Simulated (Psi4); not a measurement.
# N2O (nitrous oxide) at wB97X/cc-pVTZ

What is the vertical ionisation energy of N2O (nitrous oxide) at wB97X/cc-pVTZ? 

Program for the calculation: Psi4 1.11.

1 further run of the same task is left out (set aside as unsound or not needed).

**The experiment to reproduce.**

NIST CCCBDB quotes, for the gas: dipole moment 0.17 D.

The runs below are set against these values where they give the same quantity.

### 1 Starting point

N2O has 3 atoms, charge 0, and is taken as a singlet. As SMILES, `N#[N+][O-]`. The shape is that of a PBE0-D4/def2-TZVP optimisation.

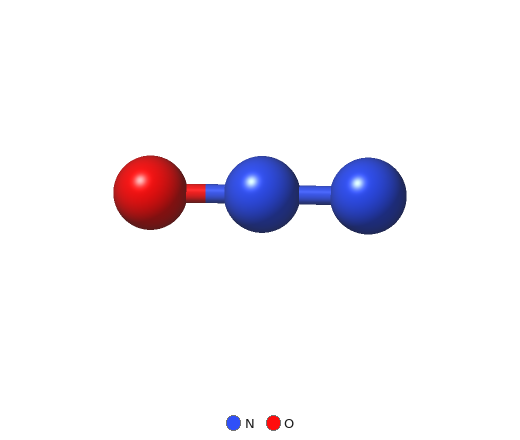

The structure, seen from a chosen angle (nitrogen blue, oxygen red).

### 2 The energy at wB97X/cc-pVTZ

calc.dat reads:

```
memory 1600 mb

molecule molecule1 {
  N     -0.511700     1.001300    -0.167900
  N     -0.008400     0.016500    -0.002800
  O      0.520100    -1.017800     0.170700
  units angstrom
  symmetry c1
}

set {
  basis cc-pVTZ
  puream true
  e_convergence 1e-09
  d_convergence 1e-08
  scf_type pk
  dft_radial_points 99
  dft_spherical_points 590
}

E, wfn = energy('wb97x', return_wfn=True)
oeprop(wfn, 'QUADRUPOLE', 'DIPOLE', 'MAYER_INDICES')
print_variables()
```

Started as:

```console
psi4 -i calc.dat -o calc.out -n 1
```

calc.out:

```text
[...]
  Running in c1 symmetry.
[...]
  Nuclear repulsion =   61.347861729966489
[...]
  Multiplicity = 1
[...]
  Nalpha       = 11
  Nbeta        = 11
[...]
    Number of basis functions: 90
[...]
   @RKS iter   1:  -184.59173855871927   -3.51702e-01   5.83008e-03 ADIIS/DIIS
[...]
   @RKS iter  11:  -184.68326688732128   -1.19371e-12   1.40606e-09 DIIS
[...]
    Orbital Energies [Eh]
    ---------------------
    Doubly Occupied:
       1A    -19.292438     2A    -14.631111     3A    -14.490749
       4A     -1.383433     5A     -1.219665     6A     -0.719076
       7A     -0.690700     8A     -0.690700     9A     -0.592452
      10A     -0.444616    11A     -0.444616
[...]
  @RKS Final Energy:  -184.68326688732128
   => Energetics <=
    Nuclear Repulsion Energy =             61.3478617299664890
    One-Electron Energy =                -372.1572261417143181
    Two-Electron Energy =                 142.0818042794434461
    DFT Exchange-Correlation Energy =     -15.9557067550169105
    Empirical Dispersion Energy =           0.0000000000000000
    VV10 Nonlocal Energy =                  0.0000000000000000
    Total Energy =                       -184.6832668873212810
[...]
 Multipole Moments:
 ------------------------------------------------------------------------------------
     Multipole            Electronic (a.u.)      Nuclear  (a.u.)        Total (a.u.)
 ------------------------------------------------------------------------------------
 L = 1.  Multiply by 2.5417464519 to convert [e a0] to [Debye]
 Dipole X            :          0.0000259           -0.0000005            0.0000255
 Dipole Y            :          0.0000318           -0.0000006            0.0000313
 Dipole Z            :          0.0445389           -0.0089621            0.0355768
 Magnitude           :                                                    0.0355768
 L = 2.  Multiply by 1.3450342976 to convert [e a0^2] to [Debye ang]
 Quadrupole XX       :        -11.2163080            0.0000001          -11.2163079
 Quadrupole XY       :         -0.0000002            0.0000002           -0.0000000
[...]
```

It took 29 s on 1 thread of Intel Xeon at 2.50GHz (Skylake/Cascade Lake), shared host; peak memory 0.81 GiB.

### 3 The doublet cation at the same level

job.in reads:

```
memory 1600 mb

molecule geom {
  1 2
  N     -0.96697286     1.89218277    -0.31728502
  N     -0.01587370     0.03118048    -0.00529123
  O      0.98284656    -1.92336325     0.32257625
  units bohr
  symmetry c1
}

set {
  basis cc-pVTZ
  reference uks
  puream true
  e_convergence 1e-09
  d_convergence 1e-08
  scf_type pk
  dft_radial_points 99
  dft_spherical_points 590
  maxiter 100
}

E, wfn = energy('wb97x', return_wfn=True)
oeprop(wfn, 'QUADRUPOLE', 'MULLIKEN_CHARGES', 'MAYER_INDICES')
```

Started as:

```console
psi4 -i job.in -o job.out -n 1
```

job.out, cut to the lines that bear on the results:

```text
[...]
  Running in c1 symmetry.
[...]
  Nuclear repulsion =   61.347861697462967
[...]
  Multiplicity = 2
[...]
  Nalpha       = 11
  Nbeta        = 10
[...]
    Number of basis functions: 90
[...]
   @UKS iter   1:  -184.12419601903309    1.15840e-01   4.88854e-03 ADIIS/DIIS
[...]
   @UKS iter  16:  -184.21363261167221   -6.05382e-12   5.57799e-09 DIIS
[...]
   @S^2 Observed:                7.758714218E-01
[...]
  @UKS Final Energy:  -184.21363261167221
   => Energetics <=
    Nuclear Repulsion Energy =             61.3478616974629674
    One-Electron Energy =                -363.8716012361178400
    Two-Electron Energy =                 134.0568575609130733
    DFT Exchange-Correlation Energy =     -15.7467506339304162
    Empirical Dispersion Energy =           0.0000000000000000
    VV10 Nonlocal Energy =                  0.0000000000000000
    Total Energy =                       -184.2136326116722103
[...]
 Multipole Moments:
 ------------------------------------------------------------------------------------
     Multipole            Electronic (a.u.)      Nuclear  (a.u.)        Total (a.u.)
 ------------------------------------------------------------------------------------
 L = 1.  Multiply by 2.5417464519 to convert [e a0] to [Debye]
 Dipole X            :          0.0000243           -0.0000005            0.0000239
 Dipole Y            :          0.0000298           -0.0000006            0.0000293
 Dipole Z            :          0.0686625           -0.0089621            0.0597003
 Magnitude           :                                                    0.0597004
 L = 2.  Multiply by 1.3450342976 to convert [e a0^2] to [Debye ang]
 Quadrupole XX       :         -9.5743890            0.0000001           -9.5743889
 Quadrupole XY       :          0.3629997            0.0000002            0.3629998
[...]
  Mulliken Charges: (a.u.)
   Center  Symbol    Alpha    Beta     Spin     Total
       1     N     3.59293  3.16344  0.42949  0.24363
       2     N     3.16330  3.30500 -0.14170  0.53170
       3     O     4.24377  3.53156  0.71221  0.22467
   Total alpha = 11.00000, Total beta = 10.00000, Total charge =  1.00000
  Mayer Bond Indices:
  Total Bond Index:
  Irrep: 1 Size: 3 x 3
[...]
```

Run time: 50 s. Hardware: 1 thread of Intel Xeon at 2.50GHz (Skylake/Cascade Lake), shared host; peak memory 0.81 GiB.

### 4 Summary of results

Level: wB97X/cc-pVTZ.

| quantity | value |
| --- | --- |
| singlet N2O: total energy | -184.68327 Eh |
| singlet N2O: dipole moment | 0.09 D |
| singlet N2O: HOMO energy | -12.10 eV |
| singlet N2O: LUMO energy | 2.32 eV |
| singlet N2O: HOMO–LUMO gap | 14.42 eV |
| doublet cation: total energy | -184.21363 Eh |
| doublet cation: HOMO energy (highest over α and β) | -21.86 eV |
| doublet cation: LUMO energy (lowest over α and β) | -13.41 eV |
| doublet cation: ⟨S²⟩ | 0.776 |
| vertical ionisation energy (to the doublet cation) | 12.779 eV |

In words: Removing an electron at fixed nuclei costs 12.78 eV (1233 kJ/mol). −ε(HOMO) before ionisation, 12.10 eV, is 0.68 eV below this ionisation energy. At wB97X/cc-pVTZ: Experiment gives 0.17 D for the dipole moment (NIST CCCBDB), so the computed value is 0.08 D (47 %) too low. Mulliken charges (doublet cation) run from +0.22 on O3 to +0.53 on N2.
